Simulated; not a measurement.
**Cr: 5 runs along one coordinate**

System: Cr (Im-3m, 1 atom in the cell).
Method: Kohn-Sham DFT of a periodic cell, HSEsol, built-in PAW, spin-polarised.

The 5 runs differ only in the geometry, by an even scaling of the cell at fixed fractional positions. The structure derives from a Materials Project entry.

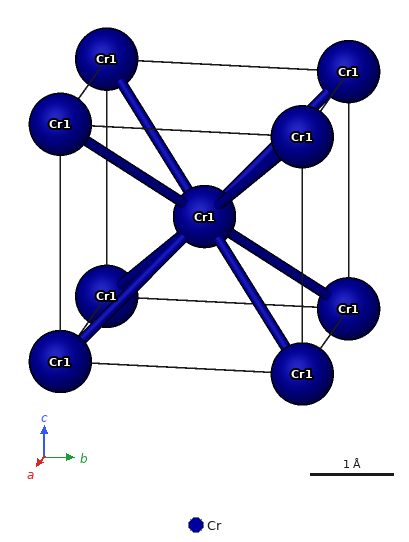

Figure 1. The structure of run 3 (ball-and-stick view of the cell 2 times as large as that of the calculation, set on its symmetry axes, seen slightly off an axis; atoms are numbered from 1 in the order of the input).

### Input of run 3
```yaml
crystal:
  lattice:
    - [-1.4844496776, 1.4844496776, 1.4844496776]
    - [1.4844496776, -1.4844496776, 1.4844496776]
    - [1.4844496776, 1.4844496776, -1.4844496776]
  atoms:
    - { symbol: Cr, position: [0.0, 0.0, 0.0], spin: 3.0 }
hamiltonian:
  xc:
    exchange: hjs_pbesol
    correlation: pbesol
    exx: { coeff: 0.25, omega: 0.207 }
  pseudopotentials: { kind: paw }
magnetization:
  spin_polarized: true
kpoints:
  mp_grid: { grid: [6, 6, 6] }
scf:
  occupations: { method: fermi_dirac, width: 0.05 }
output:
  forces: true
  stress: true
  eigenvalues: true
```

Command:
```bash
dft run input.yaml --threads 2 --pin off --max-ram 5632MiB --backend cpu --events-out ev --progress --plain --runs-dir out
```

Run 2 differs from it as follows:
```diff
-    - [-1.4844496776, 1.4844496776, 1.4844496776]
-    - [1.4844496776, -1.4844496776, 1.4844496776]
-    - [1.4844496776, 1.4844496776, -1.4844496776]
+    - [-1.4744866279, 1.4744866279, 1.4744866279]
+    - [1.4744866279, -1.4744866279, 1.4744866279]
+    - [1.4744866279, 1.4744866279, -1.4744866279]
```

### Results, with one run withheld

```tsv
run	volume per atom (Å³)	free energy per atom, from the lowest run given (meV)	pressure (GPa)
1	12.299	0.00	−31.75
2	12.823	?	?
3	13.084	177.94	−40.15
4	13.608	316.06	−44.23
5	13.870	389.69	−45.89
```

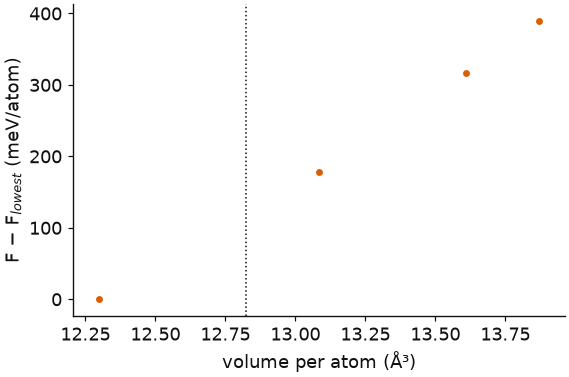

Figure 2. Free energy per atom of the runs given; the dotted line marks run 2.

Estimate the energy of run 2 from the others.

A quadratic polynomial in V^(−2/3) (the Birch–Murnaghan form), fitted to the 4 runs given, misses them by at most 0.03 meV per atom. With x = V^(−2/3) − 0.17911 Å⁻², it reads F = 205.38 − 28328 x + 5.0943e+05 x² (meV per atom). At run 2 it gives 114.39 meV per atom, and the run itself gives 114.28. The slope of the fit gives a pressure −dF/dV of −37.77 GPa there, and the run prints −37.79 GPa. The fit has no minimum inside this range.

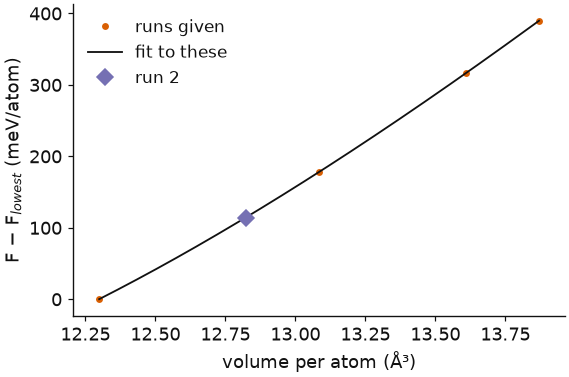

Figure 3. The fit and the withheld run.

### Output, shortened to warnings, some set-up lines, iterations and results (run 2)
```
Warning: output.stress: scf.convergence.dr2_threshold = 1e-7 eV (the SCF's general default) is looser than the 1e-10 eV advised for a printed stress (1e-10 eV for each atom of the cell: 1). What an SCF threshold leaves in a stress goes as its square root, and in the free energy as the threshold itself, and one threshold admits the most on a small cell: of the crystals measured, under no hybrid …
Warning: output.stress: scf.exx.energy_threshold = 1e-6 eV is looser than the 1e-8 eV advised for a stress under a hybrid functional (1e-8 eV for each atom of the cell: 1). Every SCF of the exchange loop can meet its threshold on dr2 while the loop round them stops early: no threshold on dr2 bounds what that leaves in the stress. Set scf.exx.energy_threshold to 1e-8 eV or tighter. The threshold …
Basis set: ecut = 420 eV, 249 PW (Γ), exchange–correlation on 36×36×36 points (8 copies of the dense FFT grid, shifted against one another)
Symmetry: 48 space group operations
k-points: 16 of 216
Initial density: superposition of atomic densities (chi_scale 0.1, normalization cell)
[...]
SCF iter   1: F=—  HF=-3349.549714 eV  |F-HF|=—  |Δ(HF+E_count)|=         —  Δρ=3.27e-1 (↑3.27e-1 ↓1.18e-1)  dr2=6.73e0  dr2_m=5.32e0  M=0.799 μB ∫|m|=0.822 μB  β_m=0.30  …
SCF iter   2: F=—  HF=-3348.266878 eV  |F-HF|=—  |Δ(HF+E_count)|=    1.28e0  Δρ=1.39e-1 (↑1.39e-1 ↓1.31e-1)  dr2=1.24e-1  dr2_m=2.10e0  M=0.916 μB ∫|m|=0.946 μB  β_m=0.30  …
SCF iter   3: F=—  HF=-3348.491339 eV  |F-HF|=—  |Δ(HF+E_count)|=   2.24e-1  Δρ=1.27e-1 (↑1.27e-1 ↓1.23e-1)  dr2=4.68e-2  dr2_m=1.81e0  M=0.571 μB ∫|m|=0.631 μB  β_m=0.30  …
SCF iter   4: F=—  HF=-3348.688888 eV  |F-HF|=—  |Δ(HF+E_count)|=   1.98e-1  Δρ=1.09e-1 (↑9.94e-2 ↓1.09e-1)  dr2=1.13e-2  dr2_m=1.27e0  M=0.388 μB ∫|m|=0.460 μB  β_m=0.30  …
SCF iter   5: F=—  HF=-3348.834376 eV  |F-HF|=—  |Δ(HF+E_count)|=   1.45e-1  Δρ=8.72e-2 (↑8.72e-2 ↓8.36e-2)  dr2=2.22e-3  dr2_m=8.56e-1  M=0.266 μB ∫|m|=0.338 μB  β_m=0.30  …
[... 67 lines ...]
SCF iter   2: F=-3355.233864 eV  HF=-3355.233864 eV  |F-HF|=1.66e-9  |Δ(HF+E_count)|=   1.77e-9  Δρ=8.17e-6 (↑8.17e-6 ↓7.67e-6)  dr2=5.17e-10  dr2_m=7.27e-9  M=0.028 μB …
SCF 12 converged in 2 iterations: F = -3355.233864 eV  dr2 = 5.17e-10
SCF iter   1: F=—  HF=-3355.233864 eV  |F-HF|=—  |Δ(HF+E_count)|=         —  Δρ=9.70e-6 (↑9.70e-6 ↓9.11e-6)  dr2=3.87e-10  dr2_m=1.02e-8  M=0.028 μB ∫|m|=0.028 μB  β_m=0.30  …
SCF iter   2: F=-3355.233864 eV  HF=-3355.233864 eV  |F-HF|=1.53e-9  |Δ(HF+E_count)|=   1.57e-9  Δρ=7.84e-6 (↑7.84e-6 ↓7.36e-6)  dr2=4.06e-10  dr2_m=6.69e-9  M=0.028 μB …
SCF 13 converged in 2 iterations: F = -3355.233864 eV  dr2 = 4.06e-10
  Residual-converged pass: ⟨swp⟩=1.9  Hψ=485  notcnv=0  max |occ|·‖R‖ = 2.4e-6 eV (tolerance 2.4e-6 eV)  dr2=4.05e-10  dr2_m=6.69e-9  dr2_onsite=4.65e-9  max |Δocc| = 1.6e-13
hybrid outer 12: dexx = +6.364e-10 eV, tail = 3.38e-8 eV, Δε = 8.45e-5 eV (about 9.04e-4 eV left of the loop's levels), ΔF = 5.26e-31 eV/Å (tail 1.13e-29)
this state was not tested for a lower state beside it, because the functional holds exact exchange (a hybrid, or Hartree-Fock), whose exchange loop this test does not read (fock_operator); the stability check (scf.self_checks: high) cannot read this state: a pseudopotential is PAW: the check reads …
hybrid SCF converged: 12 outer / 49 inner (+15 warm-up), last move |dexx| = 6.36e-10 eV, tail = 3.38e-8 eV
Magnetization: 0.0275 μB (7.0138 up, 6.9862 down)
Absolute magnetization: 0.0275 μB (∫|ρ↑−ρ↓|, with the PAW one-centre terms)
Spin contamination: 0.0000 ħ² per cell (⟨S²⟩ above its minimum at these occupations)
Per-site moments (μB) at R_I (Å): [(0.0265417038359751, 1.0534778737740287)]
Free energy (F): -3355.233864 eV
Frozen-core exchange: fock
Harris-Foulkes:  -3355.233864 eV  (|F-HF|=1.53e-9)
Internal energy: -3355.226328 eV  (E = F + TS)
E sigma→0 (E₀):  -3355.230096 eV
Entropy (-TS):   -0.007536 eV (-7.536 meV/atom)
Fermi energy:    17.237006 eV
--- Per-component energies (eV) ---
  E_band       = -214.103203
  E_kinetic    = 340.536384
  E_local      = -1257.741698  (includes V_loc(G=0)·N_el)
  E_nonlocal   = 77.375821
  E_hartree    = 536.776387
  E_xc         = -110.807061
  E_vxc        = -140.579201  (∫ρ·V_xc dr)
  E_exx        = -53.502946  (= α·E_x^exact, valence–valence)
  E_paw        = -1146.317915  (= ΣΔE_a)
  E_vpaw       = -200.241779  (= ΣTr[D̂ρ^β])
  E_aug_tail   = 0.000387  (compensation charges beyond the density's cutoff)
  E_ewald      = -1741.473849
  E_core_change = -0.071838  (= ΣΔE_core)
  E_smearing   = -0.007536  (= −TS)
  E_closure    = 0.000000  (closes the sum)
  Σ components = -3355.233864   (vs F -3355.233864, Δ=0.00e0)
--- Forces (eV/Å), atoms counted from 1 ---
  atom   1  Cr     0.00000000    -0.00000000     0.00000000
  max |Σ_I F_I| component: 1.05e-29 eV/Å
--- Stress (GPa, compression-positive) ---
      -37.789274       0.000000       0.000000
        0.000000     -37.789274       0.000000
       -0.000000       0.000000     -37.789274
  P = ⅓ Tr σ = -37.7893 GPa (-377.893 kbar)
```

The program warns: the state was not tested for a lower one; the exchange loop's threshold is looser than advised for the stress; the SCF threshold is looser than advised for the printed stress; the exchange loop started without a semilocal seed. Points of doubt noted for this run: state may lie high. The k-point mesh is coarse for a cell of this size, so the results may not be converged.

Time and hardware: 5 timed runs behind this (HSEsol single point) took 13 to 18 s of wall time each (median 15 s), on 2 threads of AMD EPYC 7B13 (Zen 3). The hosts were shared with other jobs. The program was a development build.
